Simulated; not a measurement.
# Charge state −1 of Li_i (4-fold void) in Li5SbO5 (C2/m), part 2 of 2

One charge state (−1) of a self-interstitial in Li5SbO5 (C2/m), run in a cell of 88 host atoms with 1 Li put in.

Plane-wave PAW DFT, PBEsol and r2SCAN; relaxation and single points of a defect supercell at fixed charge in a uniform background.

So far: The starting structure; Relaxation, PBEsol.

## 2. Relaxation, PBEsol (continued)

Level of this step: plane-wave PAW DFT, PBEsol; relaxation of all atoms of a defect supercell at fixed charge in a uniform background.

Step by step (22 of 30):

```tsv
step	energy less that of the first step (eV)	largest force component (eV/Å)
1	0.0000	2.4420
2	-1.5713	0.9848
4	-2.3631	0.2431
5	-2.5445	0.4731
7	-2.5908	0.5736
8	-2.6733	0.1024
9	-2.6993	0.0784
11	-2.7365	0.2414
12	-2.8515	0.4553
13	-2.8986	0.2618
15	-3.0033	0.2567
16	-3.0924	0.2033
18	-3.1544	0.2651
19	-3.1545	0.1615
20	-3.1544	0.2655
22	-3.1954	0.1352
23	-3.2008	0.0774
24	-3.1917	0.3787
26	-3.2257	0.0668
27	-3.2266	0.1300
29	-3.2345	0.0375
30	-3.2350	0.0149
```

Relaxation steps 7, 18, 20, 24 were tried and not accepted.

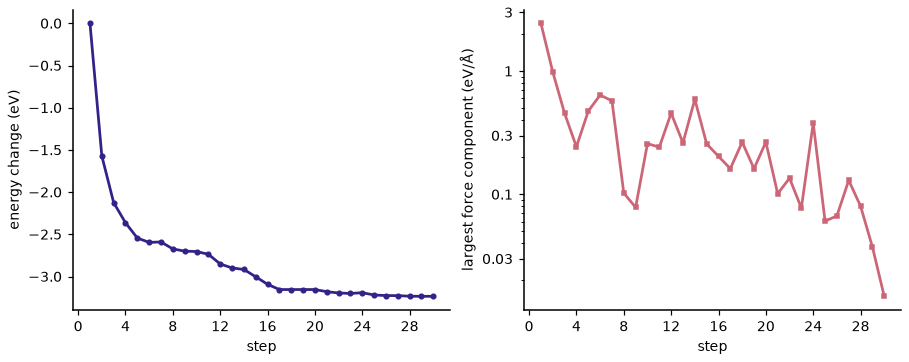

Energy and largest force along the relaxation.

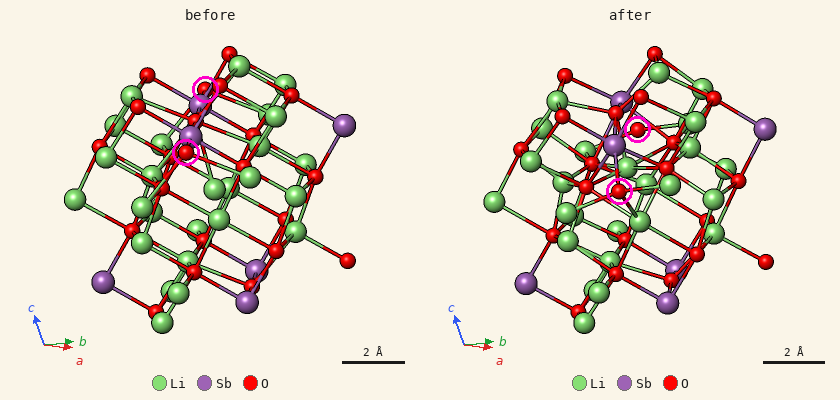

Before and after: the atoms that start within 5 Å of the centre. O85, which moves most, is ringed if it is among them.

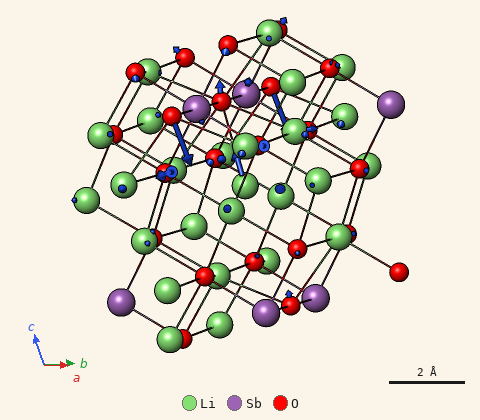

Displacements in the relaxation from the typed sites near the centre, scaled, the mean shift taken out; the longest in the cell stands for 1.40 Å.

The atoms that moved most (Å, from the sites as typed, ahead of the random displacement, the mean shift of all atoms taken out):

```tsv
atom	dx	dy	dz	length
O85	0.352	0.394	-1.302	1.405
Li89	-0.322	0.258	0.760	0.865
O31	0.022	0.616	-0.027	0.617
O51	0.035	0.530	-0.073	0.536
Li1	-0.376	0.151	-0.162	0.436
O19	-0.053	0.053	0.404	0.411
Li24	-0.134	0.335	0.134	0.385
Li3	0.329	0.143	0.041	0.361
```

The largest force component ends at 0.0149 eV/Å, within the tolerance of 0.02 eV/Å. The energy fell by 3.24 eV, counted from the randomly displaced start.

Neighbours of Li89 at the end:

```tsv
atom	distance (Å)
O19	1.954
O53	2.021
O31	2.075
Li1	2.164
O29	2.176
Li3	2.243
O51	2.316
Li24	2.416
```

## 3. Single point on the relaxed structure

Defect states can disperse in a cell of this size, so the energy is taken again at a 2×2×2 shifted mesh, on the relaxed structure. This run also reports how far each state near the gap is spread.

The sampling is now a 2×2×2 shifted mesh.

The input, qm1.point/input.yaml:

```yaml
crystal:
  checkpoint: "../qm1.relax.run"
  host: checkpoint
total_charge: -1
basis:
  ecutwfc: 420
  xc_grid: 2
hamiltonian:
  xc: pbesol
kpoints:
  mp_grid: { grid: [2, 2, 2], shift: [0.5, 0.5, 0.5] }
scf:
  occupations: { method: fermi_dirac, width: 0.01 }
  max_iter: 100
output:
  forces: true
  eigenvalues: true
  charged_corrections:
    epsilon: [3.28, 3.42, 3.24]
    static_epsilon: [[14.06, 0.0, 0.71], [0.0, 11.71, 0.0], [0.71, 0.0, 10.3]]
    defect_position: [0.242796, 0.242796, 0.293623]
  eigenstates: { localisation: true }
  populations: true
  band_densities: [{ bands: [v1, v1] }, { bands: [c1, c1] }]
  write_density: true
  write_potential: true
  volumetric_format: npy
  elf: true
checkpoint:
  read: "../qm1.relax.run"
  write: "../qm1.point.run"
  compress: false
  write_wavefunctions: false
  write_every: 100000
```

The run is started by

```sh
$ dft run input.yaml --threads 4 --pin off --max-ram 7536MiB --backend cpu --events-out ev --progress --plain --runs-dir out
```

Numbers of over 12 decimals in the logs are rounded to 6 here.

Output:

```text
[...]
crystal.checkpoint: the structure is that of <dir>, a `relax` run, at its step 30: its result, under pbesol at a charge of -1 e; 89 atoms read, 0 with a starting moment; crystal.structure_sha256 for this input is
[...]
Crystal: 89 atoms, lattice volume = 855.080 Å³
Basis set: ecut = 420 eV, 16739 PW (Γ), exchange–correlation on 144×144×160 points (8 copies of the dense FFT grid, shifted against one another)
Bands: 331, of which v1, the nominal top of the filled ones, is band 242 counted from 1 (241 counted from 0)
Symmetry: 1 space group operations
[...]
k-points: 4 of 8 (time reversal used)
[...]
Stability of the state it starts from, as read at its close in the unpolarized treatment: not read negative (Ritz values of 1 − χ₀K, real part plus size of imaginary part, from 1.2 to 1.8, by its mixing steps under no symmetry)
[...]
iter 1 solved again at ethr=1.36e-6 eV; its pass at ethr=3.10e-3 eV (dr2=6.59e-3 eV) is discarded
[...]
SCF iter   8: F=-82078.843294 eV  HF=-82078.843294 eV  |F-HF|=9.46e-9  |Δ(HF+E_count)|=   2.42e-8  Δρ=1.05e-6  dr2=1.21e-8  ethr=2.07e-11  ⟨swp⟩=8.0  Hψ=6303  notcnv=0
SCF 1 converged in 8 iterations: F = -82078.843294 eV  dr2 = 1.21e-8
[...]
SCF converged after 8 iterations
Free energy (F): -82078.843294 eV
[...]
Internal energy: -82078.843294 eV  (E = F + TS)
E sigma→0 (E₀):  -82078.843294 eV
Fermi energy:    7.805109 eV
[...]
--- Forces (eV/Å), atoms counted from 1 ---
  atom   1  Li    -0.01831269     0.00302861     0.00288658
  atom   2  Li     0.00184708    -0.00228029     0.00303606
  atom   3  Li    -0.00345446     0.00299888     0.00847352
  atom   4  Li     0.00698879     0.00072271     0.00098972
  [... 19 atoms left out ...]
  atom  24  Li    -0.00049275     0.00441610     0.00744720
  [... 4 atoms left out ...]
  atom  29  O      0.00712877    -0.01616523     0.00215715
  [... 1 atom left out ...]
  atom  31  O      0.02191023     0.00401776     0.00299490
  [... 14 atoms left out ...]
  atom  46  Li    -0.00134055     0.00242374     0.01098279
  [... 4 atoms left out ...]
  atom  51  O     -0.00705181     0.00111656    -0.00713118
  [... 1 atom left out ...]
  atom  53  O      0.02305777    -0.01271706     0.00332768
  [... 35 atoms left out ...]
  atom  89  Li     0.00145139    -0.00403179    -0.00436667
  max |Σ_I F_I| component: 2.38e-5 eV/Å
--- Charged-cell corrections in eV (Makov–Payne, q = -1.000 e, ε = [3.280, 3.420, 3.240] of the electrons, [[14.060, 0.000, 0.710], [0.000, 11.710, 0.000], [0.710, 0.000, 10.300]] with the ions) ---
[...]
F Makov-Payne    = n/a  (the rows are of the electrons' constant alone; dft place-levels tells what screens the charge)
[...]
--- Band table (eV) ---
[...]
[... further k-points left out ...]
--- Löwdin populations: 89 sites ---
  site symbol       q [e]
     0     Li      2.2739
     1     Li      2.2433
     2     Li      2.2799
     3     Li      2.2618
  [... 19 atoms left out ...]
    23     Li      2.2654
  [... 4 atoms left out ...]
    28      O      7.1483
  [... 1 atom left out ...]
    30      O      7.0824
  [... 14 atoms left out ...]
    45     Li      2.2632
  [... 4 atoms left out ...]
    50      O      7.0975
  [... 1 atom left out ...]
    52      O      7.1588
  [... 35 atoms left out ...]
    88     Li      2.2631
  spilling = 0.009709 (of n_electrons = 484.000000)
--- Band densities, each state counted as filled ---
  window                                       electrons  max residual (eV)  cut levels
  bands: [v1, v1]                               2.000000             1.5e-9           0
  bands: [c1, c1]                               2.000000             2.6e-4           0
```

Elapsed: 2.7 min, on 4 threads of Arm Neoverse V1, shared host; peak memory 4.8 GiB; 9.9 min of CPU time.

Under PBEsol at a 2×2×2 shifted mesh the largest force component on this structure is 0.08 eV/Å.

From eigenstates.tsv, first k-point; energies on the run's zero. The participation number counts the atoms that a state is spread over, of 89; bands count from 0.

```tsv
spin	band	energy (eV)	occupation	participation	largest share on	share
both	236	4.968	2.00	16.2	O43	0.13
both	237	4.987	2.00	14.3	O19	0.15
both	238	5.062	2.00	14.4	O53	0.16
both	239	5.216	2.00	8.0	O85	0.26
both	240	5.266	2.00	10.0	O19	0.19
both	241	7.103	2.00	7.9	Sb39	0.24
both	242	8.632	0.00	50.3	Sb72	0.05
both	243	8.918	0.00	29.6	Sb83	0.08
both	244	9.124	0.00	30.5	Sb72	0.09
both	245	9.572	0.00	11.5	Sb61	0.22
both	246	9.933	0.00	21.5	Sb39	0.11
```

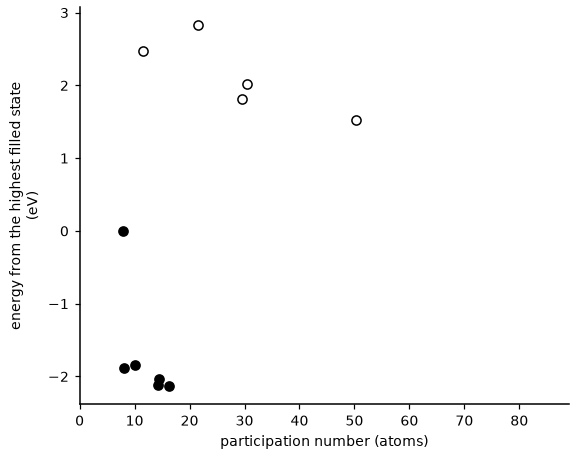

States next to the filling edge at the first k-point: energy against spread. Filled marks are occupied, open marks empty.

Under PBEsol at the first k-point of a 2×2×2 shifted mesh, the highest filled state is spread over 8 of 89 atoms, and the lowest empty one, 1.53 eV above it, is spread over 50 of 89 atoms.

Valence electrons by atom (Löwdin), nearest atoms first, with the excess over far atoms of the same element, which can also hold differences between inequivalent host sites (the log counts sites from 0):

```tsv
atom	distance from the centre (Å)	electrons	excess
Li89	0.87	2.263	0.000
O31	2.14	7.082	0.035
O51	2.23	7.098	0.050
Li46	2.30	2.263	0.000
Li3	2.35	2.280	0.017
Li24	2.39	2.265	0.002
Li1	2.43	2.274	0.011
O53	2.45	7.159	0.112
```

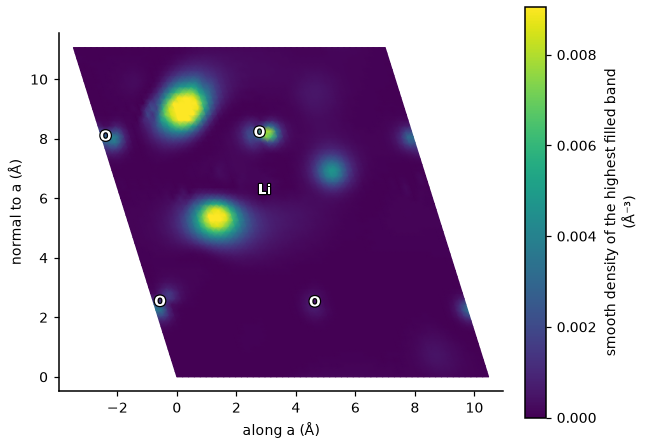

Smooth density of the highest filled band in the ac plane at fractional y = 0.243, through the centre, with atoms of O and Li within 0.45 Å of it.

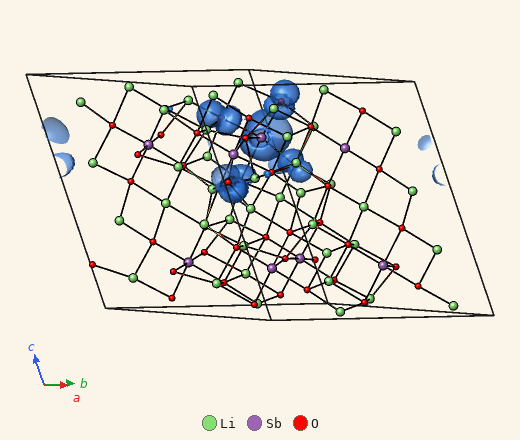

Surface of smooth density of the highest filled band = 0.027 Å⁻³, which holds about 70 % of the integral of its size.

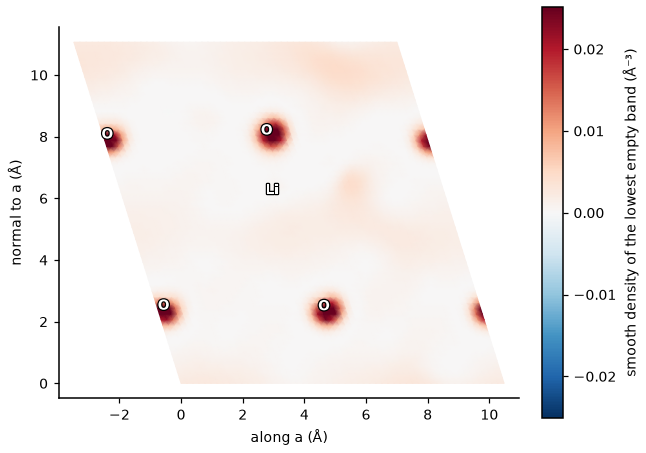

Smooth density of the lowest empty band in the ac plane at fractional y = 0.243, through the centre, with atoms of O and Li within 0.45 Å of it.

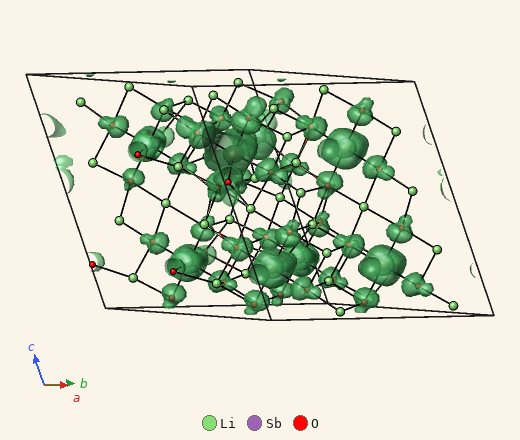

Surfaces of smooth density of the lowest empty band = ±0.0078 Å⁻³, which hold about 50 % of the integral of its size. The two colours are the two signs.

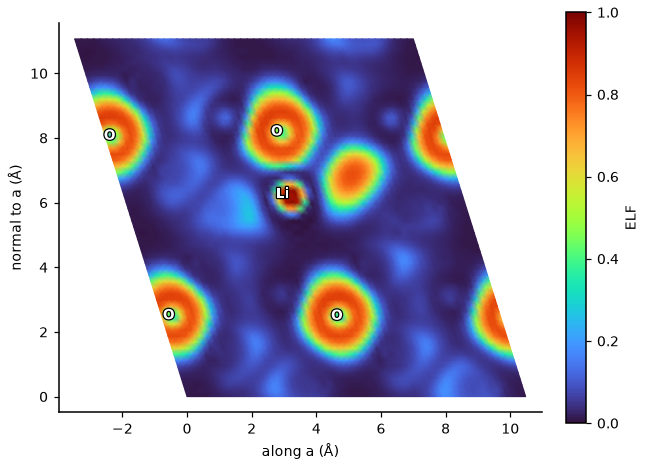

ELF in the ac plane at fractional y = 0.243, through the centre, with atoms of O and Li within 0.45 Å of it. It is the smooth field of the valence electrons, not physical close to the nuclei.

## 4. Single point on the relaxed structure, r2SCAN

r2SCAN on the same structure is run to see how far the result rests on the functional, though not on the errors that semilocal functionals share; the sampling changes too, to one point at (¼, ¼, ¼), so differences hold both changes. This run also reports how far each state near the gap is spread.

The sampling is now one point at (¼, ¼, ¼).

qm1.r2scan/input.yaml, as its differences from qm1.point/input.yaml of step 3:

```diff
@@ -5,8 +5,8 @@
 basis:
-  ecutwfc: 420
+  ecutwfc: 500
   xc_grid: 2
 hamiltonian:
-  xc: pbesol
+  xc: r2scan
 kpoints:
-  mp_grid: { grid: [2, 2, 2], shift: [0.5, 0.5, 0.5] }
+  mp_grid: { grid: [1, 1, 1], shift: [0.25, 0.25, 0.25] }
 scf:
@@ -27,6 +27,4 @@
   volumetric_format: npy
-  elf: true
 checkpoint:
-  read: "../qm1.relax.run"
-  write: "../qm1.point.run"
+  write: "../qm1.r2scan.run"
   compress: false
```

Output:

```text
[...]
Crystal: 89 atoms, lattice volume = 855.080 Å³
Basis set: ecut = 500 eV, 21709 PW (Γ), exchange–correlation on 160×160×180 points (8 copies of the dense FFT grid, shifted against one another)
Bands: 331, of which v1, the nominal top of the filled ones, is band 242 counted from 1 (241 counted from 0)
Symmetry: 1 space group operations
[...]
k-points: 1
[...]
SCF iter   1: F=—  HF=-83210.386929 eV  |F-HF|=—  |Δ(HF+E_count)|=         —  Δρ=8.86e-3  dr2=1.17e0  dr2_τ=2.73e0  ethr=1.77e-3  ⟨swp⟩=5.0  Hψ=1272  notcnv=0  defer=65
[...]
SCF iter  10: F=-83212.637730 eV  HF=-83212.637730 eV  |F-HF|=2.14e-9  |Δ(HF+E_count)|=   7.79e-8  Δρ=1.86e-6  dr2=2.75e-8  dr2_τ=3.05e-9  ethr=2.07e-11  ⟨swp⟩=21.0  Hψ=3184  notcnv=0
SCF 1 converged in 10 iterations: F = -83212.637730 eV  dr2 = 2.75e-8
[...]
SCF converged after 10 iterations
Free energy (F): -83212.637730 eV
[...]
[... 1 atom left out ...]
  atom  53  O      0.03450305    -0.03361126     0.08124411
  [... 35 atoms left out ...]
  atom  89  Li    -0.01065605    -0.00480501    -0.00789141
  max |Σ_I F_I| component: 8.64e-3 eV/Å
[...]
--- Band table (eV) ---
[...]
--- Löwdin populations: 89 sites ---
  site symbol       q [e]
     0     Li      2.2576
     1     Li      2.2292
     2     Li      2.2636
     3     Li      2.2433
  [... 19 atoms left out ...]
    23     Li      2.2516
  [... 4 atoms left out ...]
    28      O      7.1952
  [... 1 atom left out ...]
    30      O      7.1301
  [... 14 atoms left out ...]
    45     Li      2.2495
  [... 4 atoms left out ...]
    50      O      7.1454
  [... 1 atom left out ...]
    52      O      7.2058
  [... 35 atoms left out ...]
    88     Li      2.2568
  spilling = 0.009231 (of n_electrons = 484.000000)
--- Band densities, each state counted as filled ---
  window                                       electrons  max residual (eV)  cut levels
  bands: [v1, v1]                               2.000000             2.1e-9           0
  bands: [c1, c1]                               2.000000             1.2e-4           0
[key lines of the parts left out:]
Fermi energy:    8.030793 eV
```

Elapsed: 63 s, on 4 threads; peak memory 2.4 GiB.

Under r2SCAN at one point at (¼, ¼, ¼) the largest force component on this structure is 0.26 eV/Å, so it isn't at rest in these settings.

Under r2SCAN at one point at (¼, ¼, ¼), the highest filled state is spread over 7 of 89 atoms, and the lowest empty one, 1.91 eV above it, is spread over 50 of 89 atoms.

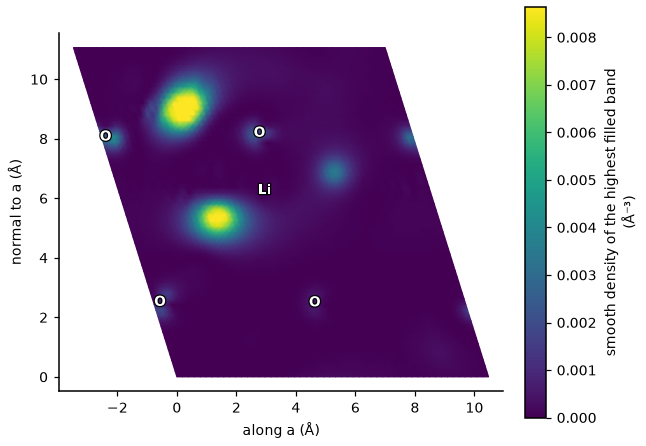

Smooth density of the highest filled band in the ac plane at fractional y = 0.243, through the centre, with atoms of O and Li within 0.45 Å of it.

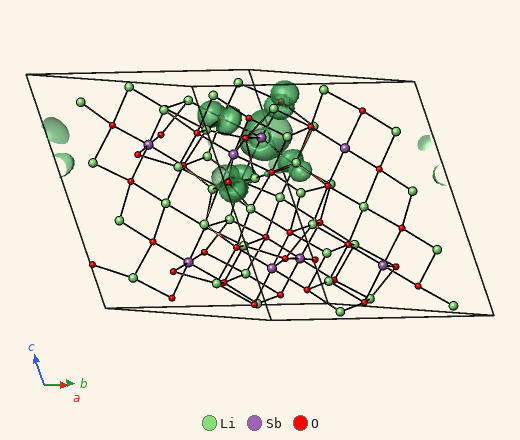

Surface of smooth density of the highest filled band = 0.03 Å⁻³, which holds about 70 % of the integral of its size.

From the caveats of place-levels on the PBEsol run of this state at a 2×2×2 shifted mesh, each cut to its opening words:

- charge −1: the far atoms show a dipole or second moment of the defect's charge, for which the correction takes or leaves out 1.057 eV: further moments aren't read, and [...]
- charge −1: its displacements don't fall off away from the defect: farther atoms stand 0.09 Å off the host's places

## 5. What came out

| Quantity | Value |
| --- | --- |
| charge | −1 |
| total moment | none, the run has no spin polarisation |
| energy gained in the first finished relaxation of this state as set up | 3.24 eV, from the start as set up |
| largest displacement from the places given at the start (PBEsol) | 1.40 Å |
| neighbours of Li89 (PBEsol) | O 1.95, O 2.02, O 2.08, Li 2.16, O 2.18, Li 2.24 Å |
| correction by place-levels, image charge and alignment (PBEsol) | 0.10 eV |
| highest filled state at the first k-point (PBEsol, 2×2×2 shifted mesh) | spread over 8 of 89 atoms |
| lowest empty state at the first k-point (PBEsol, 2×2×2 shifted mesh) | 1.53 eV above it, spread over 50 of 89 atoms |
| highest filled state at the first k-point (r2SCAN, one point at (¼, ¼, ¼)) | spread over 7 of 89 atoms |
| lowest empty state at the first k-point (r2SCAN, one point at (¼, ¼, ¼)) | 1.91 eV above it, spread over 50 of 89 atoms |

At charge −1 the cell relaxes by 3.24 eV from its start (a figure that depends in part on that start) in its first finished relaxation; after the last one (PBEsol) atoms stand up to 1.40 Å from the places given at the start; at the first k-point (PBEsol, 2×2×2 shifted mesh) the highest filled state is spread over 8 of 89 atoms and the lowest empty one lies 1.53 eV above it. place-levels (PBEsol) holds charge −1 at 0 μB, and puts (0/−1) at 2.89 eV (with band filling) (no change of the lowest state) above the valence top, with a gap of 3.13 eV. The energy fell by 3.235 eV from the randomly displaced start; against the sites as typed, O85 ends farthest off, by 1.40 Å, once the mean shift is taken out. Li89 ends 0.87 Å from where it was put, so the defect's name tells the start alone. Atoms in the farther half of the cell moved by 0.12 Å (median): the host may distort by itself, the coarse k-points may move its atoms, or the cell is too small for the defect's strain, so these moves and energies may not be those of an isolated defect. Against a neutral run at the same places, place-levels reads the difference in charge as narrow (1.10 Å where it is widest against the cell, wide from 1.28 Å); the carrier so read can be that of either run. Keep in mind (PBEsol results): the images are only 8.1 Å apart; PBEsol makes the gap too small and tends to spread out bound carriers; spin–orbit coupling, which can matter with heavy atoms, is left out.

[Logs are printed without paths, hosts, clocks, repeated set-up lines and the standing remarks that a program may print on its own settings, such as how far it seeks lower states.]

[Hosts, paths, dates, database ids (printed as entryN), source tags and the programs' standing remarks are cut or masked in the printed files.]

[A defect's name tells the site on which it was built; relaxed atoms can leave that site.]

[For some hosts the program warned that the k-mesh of the response run may be too coarse for force constants and the static dielectric constant; such warnings are not shown here.]
